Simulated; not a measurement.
# LuN (Fm-3m): converging a phonon calculation, part 4 of 4

Aim: how dense must the meshes and how high the cutoff be for the phonons of LuN (Fm-3m)?

DFT PBEsol, scalar-relativistic, plane waves, PAW; PAW set soft_1.

So far, highest frequency on the path or at a solved wavevector (cm⁻¹): step 3 (the dispersion) 601; step 4 (q mesh 2×2×2) 586; step 11 (k-mesh 24×24×24, q mesh 2×2×2) 586; step 16 (cutoff 360 eV, q mesh 2×2×2) 584; step 17 (cutoff 550 eV, q mesh 2×2×2) 586. The relaxed cell has a = 4.702 Å (conventional setting).

## Step 18: All levels side by side

Times are for 4 threads of Arm Neoverse V2, shared host. Results by setting:

| no. | run | sum-rule residual before enforcement (eV/Å²) | zero point energy (eV/cell) | highest frequency on the path or at a solved wavevector (cm⁻¹) | mean frequency (cm⁻¹) | Debye temperature (second moment) (K) | time | memory (GiB) |
| --- | --- | --- | --- | --- | --- | --- | --- | --- |
| 1 | dispersion | 6.52e-5 | 0.1082 | 600.8 | 290.9 | 620 | 7.1 min | 5.2 |
| 2 | q series | 6.52e-5 | 0.1039 | 586.3 | 279.3 | 589 | 60 s | 1.7 |
| 3 | q series | 6.30e-5 | 0.1072 | 645.3 | 288.3 | 615 | 4.4 min | 4.0 |
| 4 | cut series | 1.34e-5 | 0.1033 | 583.5 | 277.8 | 586 | 56 s | 1.5 |
| 5 | cut series | 1.74e-4 | 0.1037 | 585.8 | 278.9 | 588 | 94 s | 2.1 |

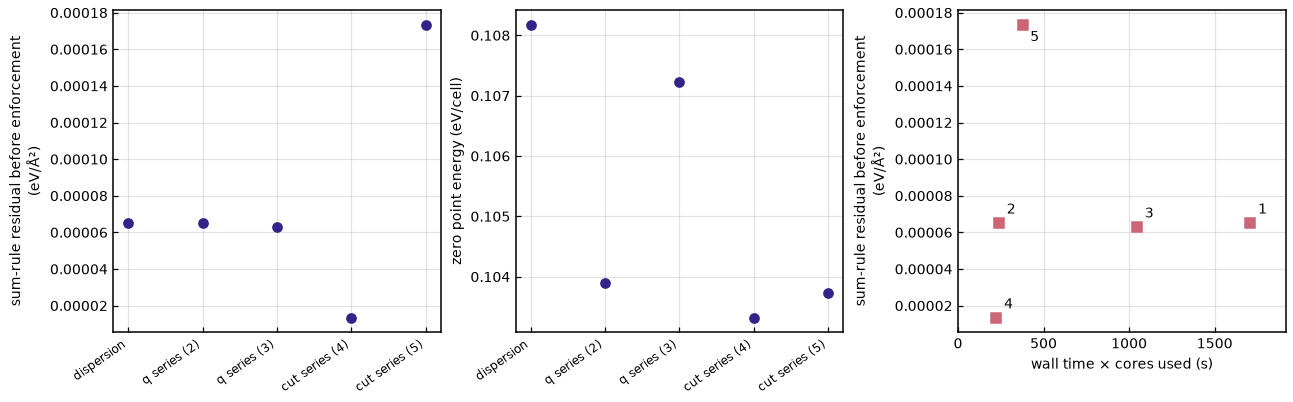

The series as plots; the last panel sets the first result against cost, with the runs numbered as in the table.

The runs together. Phonon density of states against wavenumber; read off at these points; values in 1/cm⁻¹/cell:

| wavenumber (cm⁻¹) | dispersion | q series (2) | q series (3) | cut series (4) | cut series (5) |
| --- | --- | --- | --- | --- | --- |
| 50.0 | 0.00152 | 0.00133 | 0.00212 | 0.00134 | 0.00133 |
| 100.0 | 0.0203 | 0.0221 | 0.0184 | 0.0226 | 0.0223 |
| 122.5 | 0.0406 | 0.0409 | 0.0541 | 0.0421 | 0.0411 |
| 127.5 | 0.0428 | 0.0351 | 0.0379 | 0.0328 | 0.0344 |
| 150.0 | 0.0181 | 0.0186 | 0.0163 | 0.0185 | 0.0185 |
| 177.5 | 0.0348 | 0.0386 | 0.0271 | 0.0381 | 0.0386 |
| 200.0 | 0.0120 | 0.0116 | 0.0126 | 0.0114 | 0.0116 |
| 250.0 | 3.0e-4 | 5.8e-4 | 6.4e-4 | 6.6e-4 | 6.1e-4 |
| 300.0 | 0.00144 | 0.00208 | 0.00236 | 0.00219 | 0.00212 |
| 350.0 | 0.00853 | 0.0142 | 0.00995 | 0.0149 | 0.0145 |
| 400.0 | 0.0151 | 0.0154 | 0.0153 | 0.0148 | 0.0152 |
| 427.5 | 0.0337 | 0.0144 | 0.0286 | 0.0152 | 0.0146 |
| 437.5 | 0.0320 | 0.0146 | 0.0338 | 0.0142 | 0.0144 |
| 450.0 | 0.00908 | 0.0113 | 0.00447 | 0.00994 | 0.0109 |
| 500.0 | 0.00593 | 0.0119 | 0.00613 | 0.0110 | 0.0117 |
| 550.0 | 0.0129 | 0.00319 | 0.00813 | 0.00298 | 0.00314 |
| 600.0 | 6.8e-4 | - | 0.00296 | - | - |

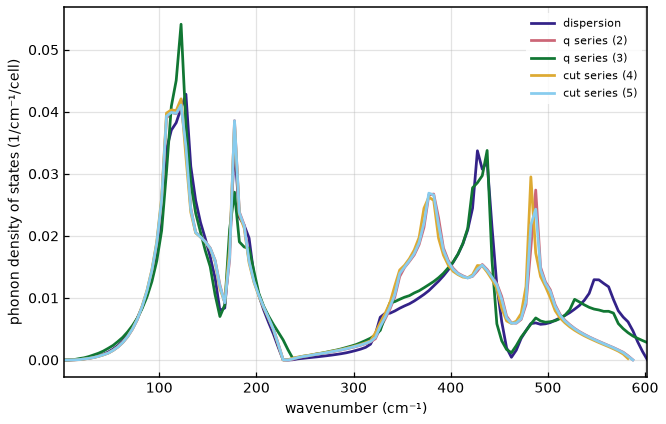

Phonon density of states, plotted against wavenumber.

The runs together, line C_V. C_V against temperature; values in J/mol-atom/K:

| temperature (K) | dispersion | q series (2) | q series (3) | cut series (4) | cut series (5) |
| --- | --- | --- | --- | --- | --- |
| 0 | 0 | 0 | 0 | 0 | 0 |
| 50 | 4.25 | 4.25 | 4.31 | 4.27 | 4.26 |
| 100 | 10.1 | 10.3 | 10.2 | 10.3 | 10.3 |
| 150 | 14.2 | 14.6 | 14.3 | 14.7 | 14.6 |
| 200 | 17.2 | 17.6 | 17.3 | 17.7 | 17.6 |
| 250 | 19.3 | 19.6 | 19.3 | 19.7 | 19.6 |
| 300 | 20.7 | 21.0 | 20.7 | 21.0 | 21.0 |
| 350 | 21.6 | 21.9 | 21.7 | 21.9 | 21.9 |
| 400 | 22.3 | 22.5 | 22.3 | 22.5 | 22.5 |
| 450 | 22.8 | 23.0 | 22.8 | 23.0 | 23.0 |
| 500 | 23.2 | 23.3 | 23.2 | 23.3 | 23.3 |
| 550 | 23.5 | 23.6 | 23.5 | 23.6 | 23.6 |
| 600 | 23.7 | 23.8 | 23.7 | 23.8 | 23.8 |
| 650 | 23.9 | 24.0 | 23.9 | 24.0 | 24.0 |
| 700 | 24.0 | 24.1 | 24.0 | 24.1 | 24.1 |
| 750 | 24.1 | 24.2 | 24.1 | 24.2 | 24.2 |
| 800 | 24.2 | 24.3 | 24.2 | 24.3 | 24.3 |
| 850 | 24.3 | 24.4 | 24.3 | 24.4 | 24.4 |
| 900 | 24.4 | 24.4 | 24.4 | 24.4 | 24.4 |
| 950 | 24.4 | 24.5 | 24.4 | 24.5 | 24.5 |
| 1000 | 24.5 | 24.5 | 24.5 | 24.5 | 24.5 |

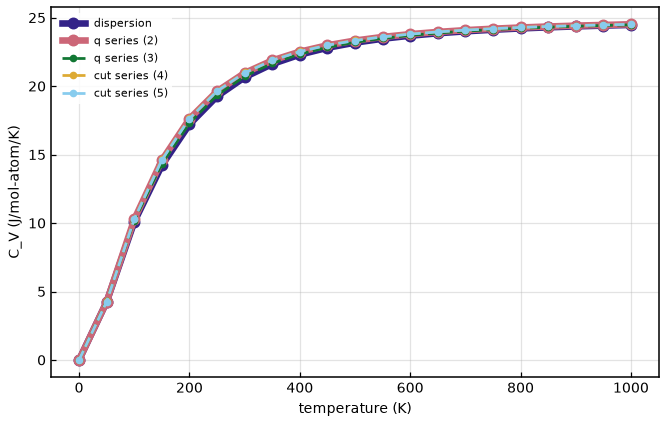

C_V, plotted against temperature.

## Step 19: What came out

* mean frequency, q mesh 2×2×2: 279 cm⁻¹
* mean frequency, q mesh 3×3×3: 288 cm⁻¹
* highest optical mode at the zone centre (no LO-TO term), k-mesh 6×6×6: 246 cm⁻¹
* highest optical mode at the zone centre (no LO-TO term), k-mesh 8×8×8: 230 cm⁻¹
* highest optical mode at the zone centre (no LO-TO term), k-mesh 12×12×12: 242 cm⁻¹
* highest optical mode at the zone centre (no LO-TO term), k-mesh 16×16×16: 235 cm⁻¹
* highest optical mode at the zone centre (no LO-TO term), k-mesh 24×24×24: 232 cm⁻¹
* highest optical mode at the zone centre (no LO-TO term), cutoff 170 eV: 170 cm⁻¹
* highest optical mode at the zone centre (no LO-TO term), cutoff 230 eV: 189 cm⁻¹
* highest optical mode at the zone centre (no LO-TO term), cutoff 290 eV: 237 cm⁻¹
* highest optical mode at the zone centre (no LO-TO term), cutoff 360 eV: 232 cm⁻¹
* highest optical mode at the zone centre (no LO-TO term), cutoff 550 eV: 234 cm⁻¹

**Reading.** Over the whole q mesh series, coarse runs included, the mean frequency runs from 279.3 to 290.9 cm⁻¹; from 3×3×3 on it stays within 2.6 cm⁻¹ of the finest run (4×4×4), against a tolerance of 2.9. The k mesh changes along this series too, so part of the change is its. Over the whole k mesh series, coarse runs included, the lowest mode on the q mesh (acoustic modes at Γ apart) runs from 107.0 to 107.8 cm⁻¹; from 16×16×16 on all solved modes stay within 4.9 cm⁻¹ of the finest run (24×24×24), against a tolerance of 5.9. Over the whole cutoff series, coarse runs included, the lowest mode on the q mesh (acoustic modes at Γ apart) runs from 74.0 to 109.0 cm⁻¹; from 360 eV on all solved modes stay within 2.4 cm⁻¹ of the finest run (550 eV), against a tolerance of 5.9. All runs share the cell relaxed at the base settings, which is not exactly at rest under another k mesh or cutoff. With no gap, or one that is small against the smearing, the frequencies hang on the k mesh and the smearing, most of all near Kohn anomalies. Spin-orbit coupling is left out, which can matter for the heavy elements here. The PAW files were made for PBE and serve the other functionals too. A phonon run warned that its eigensolver left some bands unconverged in a pass. These are harmonic frequencies at zero temperature: anharmonic shifts, linewidths and thermal expansion are left out.

[Hosts, paths, dates, database ids (printed as entryN), source tags and the programs' standing remarks are cut or masked in the printed files.]
